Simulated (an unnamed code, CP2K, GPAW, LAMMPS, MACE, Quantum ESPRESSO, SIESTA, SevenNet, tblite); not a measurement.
## 47In2O3-53ZnO (mol %) with crystalline order left by the classical run (65 atoms) in CP2K

How do the settings of CP2K change the result for 47In2O3-53ZnO (mol %) with crystalline order left by the classical run (65 atoms)? A plane-wave run serves as the yardstick.

Calculated with CP2K 2026.2; the method is named at each step.

### 1. Set-up

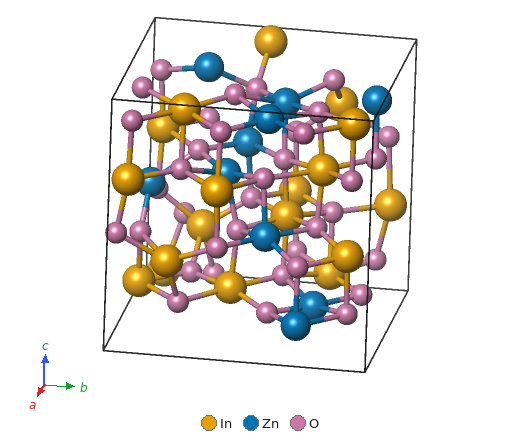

The starting structure, seen slightly off an axis (indium orange, zinc blue, oxygen pink).

The cell holds 65 atoms: 18 In, 10 Zn and 37 O. Cell: a = 9.453 Å, b = 9.453 Å, c = 9.453 Å, α = 90.0°, β = 90.0°, γ = 90.0°. 65 atoms (18 Sc, 10 Zn, 37 O) placed at random at 4.13 g/cm³, melted at 5000 K for 10 ps at fixed volume with the Morse and Coulomb pair potential with partial charges (Pedone, Malavasi, Menziani, Cormack and Segre, J. Phys. Chem. B 110, 11780 (2006)). Quenched from 5000 K to 300 K at 10 K/ps and fixed volume, held 10 ps at zero pressure, then minimised at fixed cell. Then Sc was replaced by In and the cell scaled by 1.027 (the potential has no terms for the new elements, so the cell is a start for a DFT relaxation).

The yardstick, on the same geometry:

```
method                                           : Kohn-Sham DFT, PBE, PAW, plane waves (unnamed code); cutoff 420 eV, Γ point, fermi-dirac smearing of 0.05 eV; PAW set soft_2
r.m.s. force component                           : 0.2911 eV/Å
longest force                                    : 1.111 eV/Å
pressure                                         : 2.139 GPa
spacing of highest filled and lowest empty level : 0.3639 eV
SCF cycles                                       : 11
time                                             : 7.3 s on 8 threads of Arm Neoverse V2, shared host
CPU time                                         : 51 s
```

### 2. PBE, DZVP-MOLOPT-SR, 800/50 Ry, diagonalisation

Method: Kohn-Sham DFT, PBE, GTH-PBE pseudopotentials, Gaussian and plane waves, DZVP-MOLOPT-SR-GTH, diagonalisation.

input.inp reads:

```
&GLOBAL
  PROJECT cell
  RUN_TYPE ENERGY_FORCE
  PRINT_LEVEL LOW
&END GLOBAL
&FORCE_EVAL
  METHOD QS
  STRESS_TENSOR ANALYTICAL
  &DFT
    BASIS_SET_FILE_NAME BASIS_MOLOPT
    POTENTIAL_FILE_NAME GTH_POTENTIALS
    &MGRID
      CUTOFF 800
      REL_CUTOFF 50
      NGRIDS 5
    &END MGRID
    &QS
      EPS_DEFAULT 1.0E-12
    &END QS
    &SCF
      SCF_GUESS ATOMIC
      EPS_SCF 1.0E-06
      MAX_SCF 200
      ADDED_MOS 14
      &DIAGONALIZATION
        ALGORITHM STANDARD
      &END DIAGONALIZATION
      &SMEAR ON
        METHOD FERMI_DIRAC
        ELECTRONIC_TEMPERATURE [K] 580
      &END SMEAR
      &MIXING
        METHOD BROYDEN_MIXING
        ALPHA 0.3
        NBROYDEN 8
      &END MIXING
      &PRINT
        &RESTART OFF
        &END RESTART
      &END PRINT
    &END SCF
    &XC
      &XC_FUNCTIONAL PBE
      &END XC_FUNCTIONAL
    &END XC
    &PRINT
      &MULLIKEN ON
      &END MULLIKEN
      &LOWDIN ON
      &END LOWDIN
      &HIRSHFELD ON
      &END HIRSHFELD
      &MO ON
        EIGENVALUES T
        OCCUPATION_NUMBERS T
        MO_INDEX_RANGE 277 300
        &EACH
          QS_SCF 0
        &END EACH
        ADD_LAST NUMERIC
      &END MO
    &END PRINT
  &END DFT
  &SUBSYS
    &CELL
      A 9.45319 0.00000 0.00000
      B 0.00000 9.45319 0.00000
      C 0.00000 0.00000 9.45319
    &END CELL
    &COORD
      In 5.66331 0.61105 1.45967
      In 7.21713 2.27784 8.54890
      In 8.23987 1.98876 3.15566
      In 1.02406 4.36454 9.25997
      In 7.44250 8.44860 8.59626
      In 8.87966 0.59177 6.30811
      In 2.65417 0.83557 6.28268
      In 7.35420 8.35237 3.58389
      In 4.14711 5.63722 3.83601
      In 5.76134 3.93101 1.52168
      In 2.59055 2.37682 2.67591
      In 1.14573 7.00812 7.22451
      In 1.04146 0.78868 0.36839
      In 8.91493 3.81758 6.15942
      In 2.67639 7.02287 1.31210
      In 0.91271 5.40647 3.70612
      In 5.74537 7.12298 6.20517
      In 1.28488 8.91247 3.59883
      Zn 8.87361 6.81471 1.33696
      Zn 7.29730 5.34890 8.46760
      Zn 2.70730 3.91995 5.99597
      Zn 3.57198 2.55274 8.97089
      Zn 4.20308 5.45506 8.09032
      Zn 4.17264 8.74259 8.44652
      Zn 5.73790 3.64071 5.78762
      Zn 4.84911 0.79029 4.92048
      Zn 7.33482 5.36903 4.05873
      Zn 5.72107 6.93401 1.07190
      O 1.05517 5.53522 1.50060
      O 8.94763 6.87880 8.58652
      O 2.43694 7.00982 3.53237
      O 8.78598 3.86210 3.99189
      O 6.23211 0.69131 3.49343
      O 4.36860 8.80120 6.33269
      O 5.85814 6.98279 4.06118
      O 7.42510 8.43329 6.44906
      O 7.22696 2.28692 1.30709
      O 0.91195 5.37962 5.93178
      O 4.38023 2.28389 1.51932
      O 2.74218 6.94838 8.59286
      O 8.82777 0.65652 8.49936
      O 5.76853 4.11649 3.69374
      O 7.42057 2.25723 6.36030
      O 7.18471 5.50015 1.16823
      O 1.85717 2.72138 0.67099
      O 8.71319 3.84820 8.31900
      O 2.93181 0.75389 4.05873
      O 4.31075 5.49911 6.00107
      O 5.82827 6.92475 8.38432
      O 5.66927 3.84688 8.73815
      O 8.75129 6.78455 3.48861
      O 5.94464 0.55348 8.79960
      O 4.29033 5.58315 1.64051
      O 2.60209 4.10127 3.87534
      O 7.17412 5.21041 6.18087
      O 4.30489 8.44085 1.15783
[... 5 atom lines left out ...]
      O 4.15969 2.37606 6.04012
      O 8.80404 0.21780 4.24486
      O 1.17787 8.74798 6.11395
      O 0.69765 1.41297 2.45272
    &END COORD
    &KIND In
      BASIS_SET DZVP-MOLOPT-SR-GTH-q13
      POTENTIAL GTH-PBE-q13
    &END KIND
    &KIND Zn
      BASIS_SET DZVP-MOLOPT-SR-GTH-q12
      POTENTIAL GTH-PBE-q12
    &END KIND
    &KIND O
      BASIS_SET DZVP-MOLOPT-SR-GTH-q6
      POTENTIAL GTH-PBE-q6
    &END KIND
  &END SUBSYS
  &PRINT
    &FORCES ON
    &END FORCES
    &STRESS_TENSOR ON
    &END STRESS_TENSOR
  &END PRINT
&END FORCE_EVAL
```

Launch:

```
> OMP_NUM_THREADS=1 mpirun -np 4 cp2k.psmp -i input.inp > output.txt
```

Numbers of over 12 decimals in the logs are rounded to 6 here.

The log of the run:

```text
CP2K| version string:                                       CP2K version 2026.2
 CP2K| Input file name                                                 input.inp
 GLOBAL| Basis set file name                                        BASIS_MOLOPT
 GLOBAL| Potential file name                                      GTH_POTENTIALS
 GLOBAL| Run type                                                   ENERGY_FORCE
 GLOBAL| Total number of message passing processes                             4
 GLOBAL| Number of threads for this process                                    1
 TOTAL NUMBERS AND MAXIMUM NUMBERS
  Total number of            - Atomic kinds:                                   3
                             - Atoms:                                         65
                             - Shell sets:                                    65
                             - Shells:                                       381
                             - Primitive Cartesian functions:                353
                             - Cartesian basis functions:                   1358
                             - Spherical basis functions:                   1181
  Maximum angular momentum of- Orbital basis functions:                        3
                             - Local part of the GTH pseudopotential:          2
                             - Non-local part of the GTH pseudopotential:      4
 SCF PARAMETERS         Density guess:                                    ATOMIC
                        max_scf:                                             200
                        eps_scf:                                        1.00E-06
                        added MOs                                        14    0
                        Mixing method:                            BROYDEN_MIXING
                                                charge density mixing in g-space
                        Smear method:                                FERMI_DIRAC
                        Electronic temperature [K]:                        580.0
                        Electronic temperature [a.u.]:                  1.84E-03
                        Accuracy threshold:                             1.00E-10
 Extrapolation method: initial_guess
 Number of electrons:                                                        576
 Number of occupied orbitals:                                                288
 Number of molecular orbitals:                                               302
 Number of orbital functions:                                               1181
 Number of independent orbital functions:                                   1181
 SCF WAVEFUNCTION OPTIMIZATION
  Step     Update method      Convergence         Total energy    Change
     1 NoMix/Diag. 0.30E+00     1.86930870     -2214.7945893517 -2.21E+03
     2 Broy./Diag. 0.30E+00     0.30694331     -2154.5420408451  6.03E+01
     3 Broy./Diag. 0.30E+00     0.09095628     -2207.4966599644 -5.30E+01
     4 Broy./Diag. 0.30E+00     0.04035961     -2213.3699782694 -5.87E+00
[...]
14 Broy./Diag. 0.30E+00     0.00000261     -2212.7228601156 -4.33E-05
    15 Broy./Diag. 0.30E+00     0.00000079     -2212.7229052685 -4.52E-05
  *** SCF run converged in    15 steps ***
  Electronic density on regular grids:       -575.9999999999        0.0000000001
  Core density on regular grids:              575.9999999996       -0.0000000004
  Total charge density on r-space grids:       -0.0000000003
  Total charge density g-space grids:          -0.0000000003
  Overlap energy of the core charge distribution:               1.25024e-08
  Self energy of the core charge distribution:              -3952.090257
  Core Hamiltonian energy:                                   1205.873134
  Hartree energy:                                             889.566775
  Exchange-correlation energy:                               -356.071269
  Electronic entropic energy:                                  -0.00128715
  Fermi energy:                                                 0.195289
  Total energy:                                             -2212.722905
  Total energy (extrapolated to T->0):                      -2212.722262
 MO| EIGENVALUES AND OCCUPATION NUMBERS
 MO|
 MO|  Index      Eigenvalue [a.u.]        Eigenvalue [eV]             Occupation
 MO|    277               0.169585               4.614642               1.999998
 MO|    278               0.170394               4.636653               1.999997
 MO|    279               0.172336               4.689488               1.999993
[...]
MO|    299               0.355333               9.669095               0.000000
 MO|    300               0.360062               9.797792               0.000000
 MO| Sum:                                                             576.000000
 MO| E(Fermi):            0.195289 a.u.          5.314083 eV
 !-----------------------------------------------------------------------------!
                     Mulliken Population Analysis
 #  Atom  Element  Kind  Atomic population                           Net charge
       1     In       1         12.035555                              0.964445
       2     In       1         12.075503                              0.924497
       3     In       1         12.082676                              0.917324
[...]
# Total charge                            576.000000                 -0.000000
 !-----------------------------------------------------------------------------!
 !-----------------------------------------------------------------------------!
                           Hirshfeld Charges
  #Atom  Element  Kind  Ref Charge     Population                    Net charge
      1       In     1      13.000         13.774                        -0.774
      2       In     1      13.000         13.710                        -0.710
      3       In     1      13.000         13.573                        -0.573
[...]
64       O      3       6.000          5.518                         0.482
     65       O      3       6.000          5.521                         0.479
  Total Charge                                                           -0.000
 !-----------------------------------------------------------------------------!
 LOWDIN POPULATION ANALYSIS
 #  Atom  Element  Kind  Atomic population                           Net charge
[...]
64     O        3          6.234908                             -0.234908
      65     O        3          6.247672                             -0.247672
 # Total charge                            576.000000                 -0.000000
 ENERGY| Total FORCE_EVAL ( QS ) energy [hartree]          -2212.722943
 FORCES| Atomic forces [hartree/bohr]
 FORCES|   Atom     x               y               z               |f|
 FORCES|      1 -3.03337467E-03 -3.28666576E-03 -1.31113652E-03   4.66075238E-03
 FORCES|      2 -3.12746320E-03 -4.11711500E-03 -4.60345927E-03   6.92268007E-03
 FORCES|      3 -6.72044729E-04  1.14942867E-02 -4.12105095E-03   1.22292000E-02
[...]
FORCES|     64 -1.49628529E-03 -5.19427800E-03 -1.31775134E-02   1.42431125E-02
 FORCES|     65  1.48798605E-03 -6.56551706E-03  2.25229477E-03   7.09879908E-03
 FORCES| Sum    -3.15872626E-03  2.52394928E-03  4.36199011E-03
 FORCES| Total atomic force                                       5.94767428E-03
 STRESS| Analytical stress tensor [bar]
 STRESS|                        x                   y                   z
 STRESS|      x        4.30163549567E+04   4.33803664140E+03  -3.67934681394E+03
 STRESS|      y        4.33803664140E+03   5.58930980771E+04  -7.51406319253E+03
 STRESS|      z       -3.67934681394E+03  -7.51406319253E+03   3.34992828480E+04
 STRESS| 1/3 Trace                                             4.41362452939E+04
```

Banners, paths, timers and routine set-up lines are dropped from the logs unmarked, and long logs keep their key lines alone; longer cuts are marked.

Numbers from this run, and their distance from the reference:

* r.m.s. force component: 0.3207 eV/Å
* r.m.s. difference of force components: 48.55 meV/Å
* longest difference of force vectors: 161.8 meV/Å
* force difference over r.m.s. force: 16.68 %
* slope of forces against the reference's: 1.093
* correlation of force components: 0.9921
* pressure: 4.414 GPa
* pressure difference: 2.275 GPa

Length of the force difference by element (eV/Å):

```csv
element,atoms,mean,most
In,18,0.060,0.16
O,37,0.086,0.15
Zn,10,0.069,0.098
```

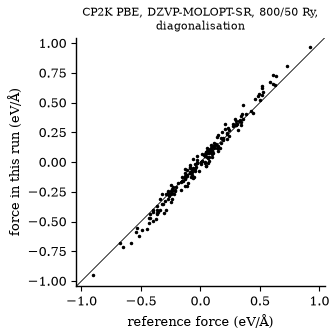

Force components against those of the reference; the line marks equality.

The surroundings of O55, which has 5 bonded neighbours where the commonest count for O is 4, nearest first, numbered as they follow in the input and with coordinates relative to it.

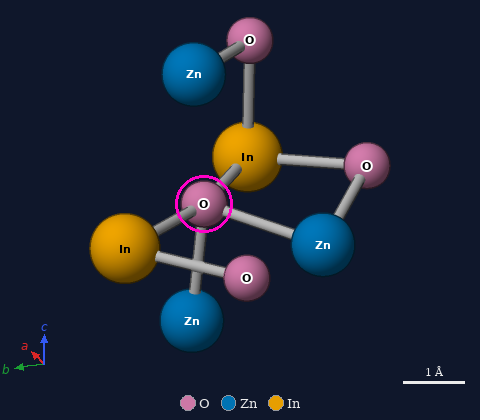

The atoms of the table, within 3.0 Å (arrows a, b, c point along x, y, z); some may hide others; the central atom is ringed.

| atom | x | y | z | distance (Å) | bonds | Mulliken charge (e) | Fx | Fy | Fz (eV/Å) |
| --- | --- | --- | --- | --- | --- | --- | --- | --- | --- |
| O55 | 0.00 | 0.00 | 0.00 | 0.00 | 5 | -0.63 | -0.47 | -0.40 | 0.06 |
| Zn27 | 0.16 | 0.16 | -2.12 | 2.13 | 5 | 0.58 | -0.27 | -0.11 | -0.11 |
| Zn25 | -1.44 | -1.57 | -0.39 | 2.16 | 5 | 0.54 | 0.12 | 0.04 | 0.04 |
| In14 | 1.74 | -1.39 | -0.02 | 2.23 | 6 | 0.99 | 0.07 | -0.11 | 0.23 |
| Zn20 | 0.12 | 0.14 | 2.29 | 2.29 | 6 | 0.56 | 0.16 | 0.15 | 0.01 |
| In17 | -1.43 | 1.91 | 0.02 | 2.39 | 6 | 0.95 | 0.43 | 0.36 | -0.27 |
| O48 | -2.86 | 0.29 | -0.18 | 2.88 | 5 | -0.64 | -0.33 | -0.62 | 0.27 |
| O46 | 1.54 | -1.36 | 2.14 | 2.97 | 4 | -0.62 | -0.03 | 0.35 | 0.32 |
| O43 | 0.25 | -2.95 | 0.18 | 2.97 | 4 | -0.64 | -0.56 | 0.05 | -0.08 |

Forces lie 17 % from the reference's.

[end of part 1 of 2]

[Also dropped from logs without a mark: logging warnings of Python, and SIESTA's first energy breakdown and zero terms.]

[Logs are printed without paths, hosts, clocks, repeated set-up lines and the standing remarks that a program may print on its own settings, such as how far it seeks lower states.]

[Hosts, paths, dates, database ids (printed as entryN), source tags and the programs' standing remarks are cut or masked in the printed files.]

[This study's Quantum ESPRESSO runs used version 7.5.]
